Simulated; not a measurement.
# How CdTe absorbs light

CdTe, cubic, space group F4̄3m (No. 216), a = 6.480 Å. The program computed the response with PBEsol, for independent particles, on a mesh of 10 × 10 × 10 k-points with the bands interpolated in between, with Gaussian lines of 0.17 eV full width. The curve follows from the dielectric function.

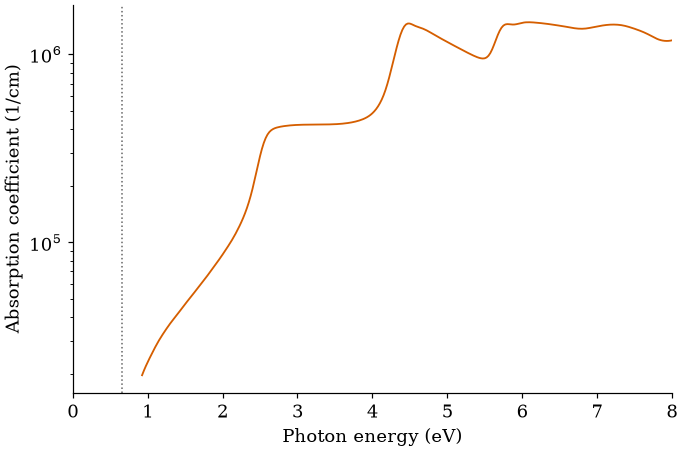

The dotted line marks the smallest vertical gap, 0.66 eV. The absorption curve is drawn from 0.9 eV on, since nearer the gap the width of the lines shapes it. At 2.0 eV the coefficient is 86000 per cm, so the intensity falls to 1/e within 116 nm.

The attraction between electron and hole is left out; it would move strength to lower energies. Local fields are left out too. Two errors of the gap work against each other: PBEsol as a rule makes it too small, and leaving out spin–orbit coupling, which is sizeable for Te, as a rule makes it too large.

Measured cost: 17 s on 4 threads of Arm Neoverse V1, shared host (SCF, optical response and bands, PBEsol, CdTe, 2 atoms, k-mesh 6×6×6, cutoff 420 eV, dense mesh 10×10×10).
